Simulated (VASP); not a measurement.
# Electronic density of states of Ca₂Ru₂O₇

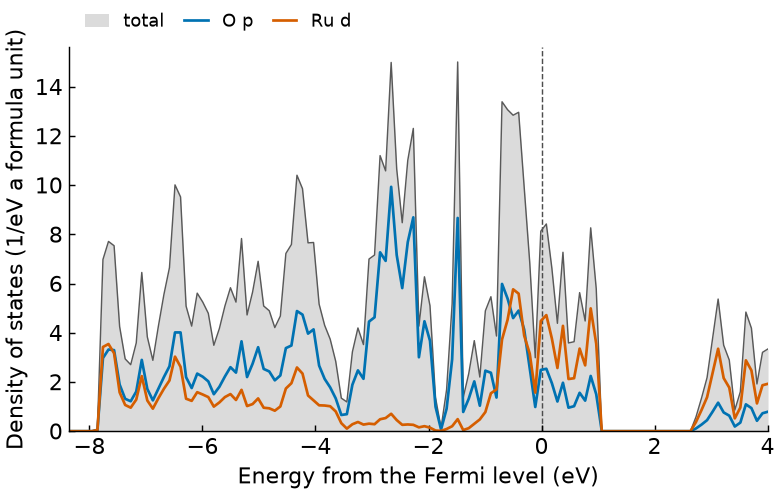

Ca₂Ru₂O₇ (space group Fd3̄m, No. 227), a = 10.180 Å. Computed with r²SCAN in VASP (6 × 6 × 6 k-points). The cell was relaxed with r²SCAN. Zero is the Fermi level.

The density of states at the Fermi level is 8.8 per eV and formula unit; within 0.3 eV of it the states are a mix of Ru d (50 %) and O p (35 %). By $\gamma = \pi^2 k_B^2 N(E_F)/3$ this means an electronic heat capacity of 21 mJ/(mol K²) times the temperature, before electron–phonon coupling raises it. The filled states reach without a break from zero down to about −7.9 eV and hold 48 electrons a formula unit; taken together they are mainly O p (about 50 %). The run's other 42 electrons a formula unit lie deeper. The curves by orbital and the shares of the total count only what lies inside spheres round the atoms; the rest lies between them. Spin–orbit coupling isn't included.

Cost of the run (VASP, SCF and DOS, r2SCAN, Ca2Ru2O7, 22 atoms, k-mesh 6×6×6, cutoff 520 eV): 5.7 min of wall time on 8 MPI ranks of Intel Xeon 6975P-C (Granite Rapids), shared host.
